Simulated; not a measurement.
**Single-point calculation, with input and output: InP**

The run: single-point calculation of InP (Fm-3m, 2 atoms in the cell). Method and program: DFT, PBE, plane waves, PAW, PAW set soft_1, spin-polarised.

The structure derives from an entry of the Crystallography Open Database.

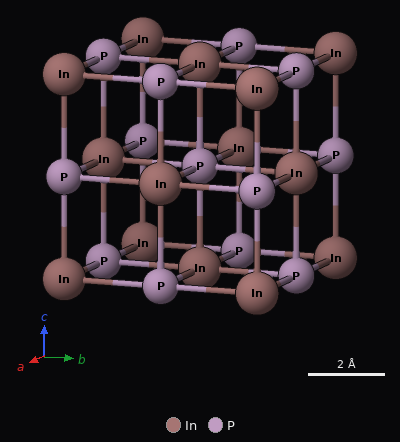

*The input geometry (ball-and-stick view of the cell 4 times as large as that of the calculation, set on its symmetry axes, seen slightly off an axis). An atom can appear more than once, as a periodic image.*

Key numbers

| quantity | value |
| --- | --- |
| outcome | converged |
| space group (tolerance 0.01 Å) | Fm-3m (225) |
| electrons treated | 18 |
| free energy | −6353.5873 eV |
| Fermi energy | 9.257 eV |
| gap on the k-point mesh | none (metallic) |
| net moment of the cell | 0.00 μB |
| integrated absolute moment | 0.00 μB |
| pressure | −0.01 GPa |
| largest force (length of the vector) | under 0.001 eV/Å |
| hardware | 1 thread of Arm Neoverse V2, 24 GiB of memory available, shared host |
| wall time | 4.4 s |
| peak memory | 0.29 GiB |

Notes

Settings chosen away from the usual ones: scf.eigensolver.kind set to davidson; basis.precision set to f64; magnetization set to {"spin_polarized": true}; basis.ecutwfc removed. Warnings of the run: spin is on but no starting moments are given.

Input file
```yaml
crystal:
  lattice:
    - [0.0, 2.7685373844, 2.7685373844]
    - [2.7685373844, 0.0, 2.7685373844]
    - [2.7685373844, 2.7685373844, 0.0]
  atoms:
    - { symbol: In, position: [0.0, 0.0, 0.0] }
    - { symbol: P, position: [0.5, 0.5, 0.5] }
basis:
  precision: f64
kpoints:
  mp_grid: { grid: [12, 12, 12] }
hamiltonian:
  xc: pbe
  pseudopotentials: { kind: paw, paw: { folder: soft_1 } }
scf:
  occupations: { method: gaussian, width: 0.1 }
  eigensolver: { kind: davidson }
output:
  forces: true
  eigenvalues: true
  stress: true
magnetization:
  spin_polarized: true
```

Run as:
```bash
dft run input.yaml --threads 1 --pin off --max-ram 3072MiB --backend cpu --events-out ev --progress --plain --runs-dir out
```

Log
```
Engine: dft, aarch64-unknown-linux-gnu
Pseudopotentials: kind: paw
Pseudopotential: In, paw, valence charge 13, recommended cutoff 420 eV (normal), [file]
Pseudopotential: P, paw, valence charge 5, recommended cutoff 420 eV (normal), [file]
Functional definition: PBE
  parameter kappa = 0.804
  parameter beta = 0.06672455060314922
  exchange = pbe_x(kappa = kappa, mu = beta*pi^2/3)
  correlation = pbe_c(beta = beta)
Crystal: 2 atoms, lattice volume = 42.441 Å³
Basis set: ecut = 420 eV, 869 PW (Γ), exchange–correlation on 54×54×54 points (8 copies of the dense FFT grid, shifted against one another)
Bands: 13, of which v1, the nominal top of the filled ones, is band 9 counted from 1 (8 counted from 0)
Symmetry: 48 space group operations
Space group: Fm-3m (ITA 225), of the structure as read, at distance tolerance 3.5e-5 Å
k-points: 72 of 1728
Non-local potential: In, projectors of the file, l = 0: 2, l = 1: 2, l = 2: 2, l = 3: 1
Non-local potential: P, projectors of the file, l = 0: 2, l = 1: 2, l = 2: 1
PAW form: soft (Blöchl's): semilocal exchange-correlation on the pseudo side does not see the compensation charge
PAW one-centre angular grid: In, 590 points (default); XC on 64 Gauss nodes
PAW one-centre angular grid: P, 110 points (default); XC on 64 Gauss nodes
Initial density: superposition of atomic densities (chi_scale 0.1, normalization cell, long waves kept (reshape's long-wave potential 0.00 eV rms))
Initial wavefunctions: pseudopotential atomic-orbital guess
Functional: x = pbe(κ = 0.804, μ = 0.2195149727645171), c = pbe(β = 0.06672455060314922)
iter 1 solved again at ethr=2.78e-3 eV; its pass at ethr=1.00e-1 eV (dr2=5.00e-1 eV) is discarded
SCF iter   1: F=—  HF=-6352.896737 eV  |F-HF|=—  |Δ(HF+E_count)|=         —  Δρ=2.16e-2 (↑2.16e-2 ↓1.62e-2)  dr2=2.42e-1  dr2_m=9.83e-2  M=1.052 μB ∫|m|=1.052 μB  ethr=2.78e-3  ⟨swp⟩=3.8  Hψ=5059  notcnv=0
Mixer restart at iter 1: flushing history
SCF iter   2: F=—  HF=-6353.610658 eV  |F-HF|=—  |Δ(HF+E_count)|=         —  Δρ=1.99e-2 (↑1.57e-2 ↓1.99e-2)  dr2=4.76e-1  dr2_m=5.24e-2  M=0.222 μB ∫|m|=0.235 μB  β_m=0.30  ethr=1.35e-3  ⟨swp⟩=2.4  Hψ=3800  notcnv=0  defer=1
preconditioner: auto → Kerker (q_TF=auto, 2.365 Å⁻¹)  [metal: Δε(μ)=0.032 eV  Ē_g=14.380 eV  σ=0.100 eV  W_gap=0.18  n_scr=14 (ndim 8)  ℏωp=24.2 eV  f_vac=0.000  D(μ)=1.02/eV (n_scr^D=8)]
spin=Collinear: Kerker preconditioning applied to the charge; magnetization (m = ρ↑ − ρ↓) channel mixes plain (no charge-response kernel on spin).
SCF iter   3: F=—  HF=-6353.582990 eV  |F-HF|=—  |Δ(HF+E_count)|=   2.77e-2  Δρ=1.49e-2 (↑1.21e-2 ↓1.49e-2)  dr2=2.63e-1  dr2_m=2.77e-2  M=0.202 μB ∫|m|=0.214 μB  β_m=0.65  ethr=1.35e-3  ⟨swp⟩=2.1  Hψ=3756  notcnv=0  defer=1
iter 4 solved again at ethr=1.70e-5 eV; its pass at ethr=1.35e-3 eV (dr2=3.06e-3 eV) is discarded
SCF iter   4: F=—  HF=-6353.580988 eV  |F-HF|=—  |Δ(HF+E_count)|=   2.00e-3  Δρ=3.01e-3 (↑3.01e-3 ↓2.75e-3)  dr2=3.00e-3  dr2_m=2.18e-3  M=0.058 μB ∫|m|=0.080 μB  β_m=0.75  ethr=1.70e-5  ⟨swp⟩=3.5  Hψ=9160  notcnv=0  defer=1
Mixer restart at iter 4: flushing history
SCF iter   5: F=—  HF=-6353.586935 eV  |F-HF|=—  |Δ(HF+E_count)|=         —  Δρ=5.70e-4 (↑5.70e-4 ↓5.70e-4)  dr2=4.24e-4  dr2_m=0.00e0  M=0.000 μB ∫|m|=0.000 μB  β_m=0.75  ethr=1.66e-5  ⟨swp⟩=3.8  Hψ=2014  notcnv=0
SCF iter   6: F=—  HF=-6353.587192 eV  |F-HF|=—  |Δ(HF+E_count)|=   2.57e-4  Δρ=2.90e-4 (↑2.90e-4 ↓2.90e-4)  dr2=1.17e-4  dr2_m=0.00e0  M=0.000 μB ∫|m|=0.000 μB  β_m=0.87  ethr=2.35e-6  ⟨swp⟩=2.6  Hψ=1670  notcnv=0
SCF iter   7: F=—  HF=-6353.587313 eV  |F-HF|=—  |Δ(HF+E_count)|=   1.22e-4  Δρ=6.62e-5 (↑6.62e-5 ↓6.62e-5)  dr2=5.40e-6  dr2_m=0.00e0  M=0.000 μB ∫|m|=0.000 μB  β_m=0.81  ethr=6.50e-7  ⟨swp⟩=3.4  Hψ=1927  notcnv=0
SCF iter   8: F=—  HF=-6353.587315 eV  |F-HF|=—  |Δ(HF+E_count)|=   2.20e-6  Δρ=2.25e-5 (↑2.25e-5 ↓2.25e-5)  dr2=1.32e-6  dr2_m=0.00e0  M=0.000 μB ∫|m|=0.000 μB  β_m=0.90  ethr=3.00e-8  ⟨swp⟩=3.9  Hψ=2306  notcnv=0
SCF iter   9: F=—  HF=-6353.587316 eV  |F-HF|=—  |Δ(HF+E_count)|=   6.73e-7  Δρ=8.56e-6 (↑8.56e-6 ↓8.56e-6)  dr2=1.91e-7  dr2_m=0.00e0  M=0.000 μB ∫|m|=0.000 μB  β_m=0.95  ethr=7.35e-9  ⟨swp⟩=3.1  Hψ=1734  notcnv=0
SCF iter  10: F=-6353.587316 eV  HF=-6353.587316 eV  |F-HF|=8.40e-9  |Δ(HF+E_count)|=   7.46e-8  Δρ=2.94e-6 (↑2.94e-6 ↓2.94e-6)  dr2=8.82e-9  dr2_m=0.00e0  M=0.000 μB ∫|m|=0.000 μB  ethr=1.06e-9  ⟨swp⟩=3.1  Hψ=1914  notcnv=0
SCF 1 converged in 10 iterations: F = -6353.587316 eV  dr2 = 8.82e-9
  Residual-converged pass: ⟨swp⟩=3.1  Hψ=1950  notcnv=0  max |occ|·‖R‖ = 6.6e-6 eV (tolerance 6.7e-6 eV)  dr2=7.99e-9  dr2_m=0.00e0  dr2_onsite=2.69e-9  max |Δocc| = 8.5e-10
  greatest PAW one-centre occupation: 0.982 electrons in one spin orbital (limit 2), on the In atom at site 0 (counted from 0), in its partial waves of l = 2
```

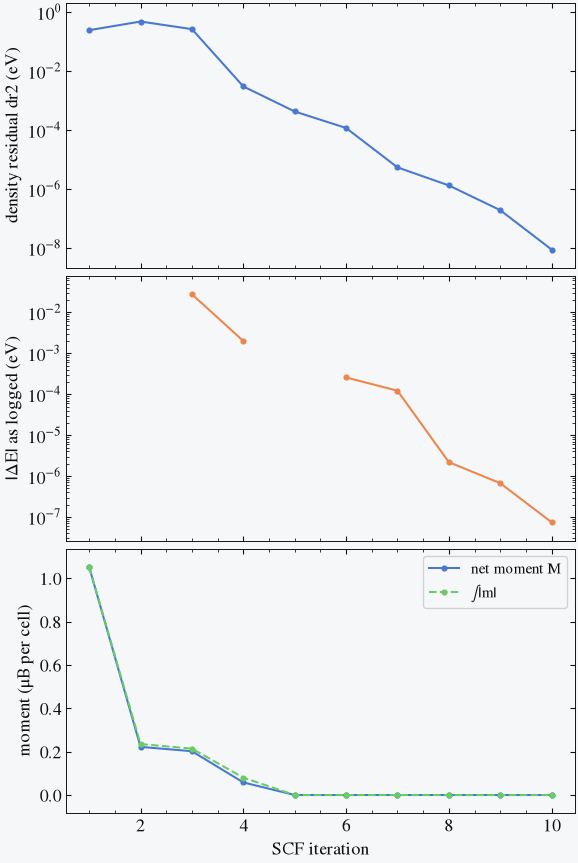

*Convergence of the self-consistent field: density residual dr2, size of the energy change and magnetic moment against the SCF iteration.*

The residual falls almost steadily, with no more than small rises. The net moment goes from 1.1 to 0.0 μB per cell, and ∫|m| falls to zero.

```
the search or the solves at the SCF's close seem to have found levels that the self-consistency loop had missed (the run counts 4). By its estimate they hold under 1e-12 electrons; where the run keeps them, the occupations were computed again with them
SCF converged after 10 iterations
Magnetization: 0.0000 μB (9.0000 up, 9.0000 down)
Absolute magnetization: 0.0000 μB (∫|ρ↑−ρ↓|)
Spin contamination: 0.0000 ħ² per cell (⟨S²⟩ above its minimum at these occupations)
Per-site moments (μB) at R_I (Å): [(0.0, 1.142021671065), (0.0, 1.142021671065)]
Free energy (F): -6353.587316 eV
Harris-Foulkes:  -6353.587316 eV  (|F-HF|=8.40e-9)
Internal energy: -6353.582763 eV  (E = F + TS)
E sigma→0 (E₀):  -6353.585039 eV
Entropy (-TS):   -0.004553 eV (-2.277 meV/atom)
Fermi energy:    9.257412 eV
--- Per-component energies (eV) ---
  E_band       = -12.864828
  E_kinetic    = 285.431333
  E_local      = -1127.102427  (includes V_loc(G=0)·N_el)
  E_nonlocal   = 360.016712
  E_hartree    = 451.778710
  E_xc         = -214.936011
  E_vxc        = -149.353130  (∫ρ·V_xc dr)
  E_paw        = -4768.001445  (= ΣΔE_a)
  E_vpaw       = -285.411772  (= ΣTr[D̂ρ^β])
  E_aug_tail   = 0.000149  (compensation charges beyond the density's cutoff)
  E_ewald      = -1340.769785
  E_smearing   = -0.004553  (= −TS)
  E_closure    = 0.000000  (closes the sum)
  Σ components = -6353.587316   (vs F -6353.587316, Δ=0.00e0)
--- Forces (eV/Å), atoms counted from 1 ---
  atom   1  In    -0.00000000     0.00000000    -0.00000000
  atom   2  P      0.00000000    -0.00000000     0.00000000
  max |Σ_I F_I| component: 3.76e-30 eV/Å
--- Stress (GPa, compression-positive) ---
       -0.008145      -0.000000      -0.000000
        0.000000      -0.008145       0.000000
        0.000000      -0.000000      -0.008145
  P = ⅓ Tr σ = -0.0081 GPa (-0.081 kbar)
--- Band table (eV; the first three rows and the last of 144) ---
  k-point 0 ↑: bands = ["-4.9955", "-4.9955", "-4.9767", "-4.9767", "-4.9767", "-2.7709", "8.9635", "8.9635", "8.9635", "9.7671", "16.3204", "16.3204", "16.3204"]
  k-point 1 ↑: bands = ["-4.9986", "-4.9986", "-4.9769", "-4.9723", "-4.9723", "-2.6843", "7.9440", "8.9774", "8.9774", "10.6573", "15.7594", "16.2201", "16.2201"]
  k-point 2 ↑: bands = ["-5.0095", "-5.0095", "-4.9778", "-4.9579", "-4.9579", "-2.4277", "6.5737", "9.0231", "9.0231", "11.5720", "15.0360", "15.3079", "15.3079"]
  k-point 71 ↓: bands = ["-5.2211", "-4.9997", "-4.9524", "-4.9524", "-4.8639", "0.4498", "4.5272", "5.3639", "5.3639", "11.6283", "13.8223", "15.9525", "15.9525"]
```
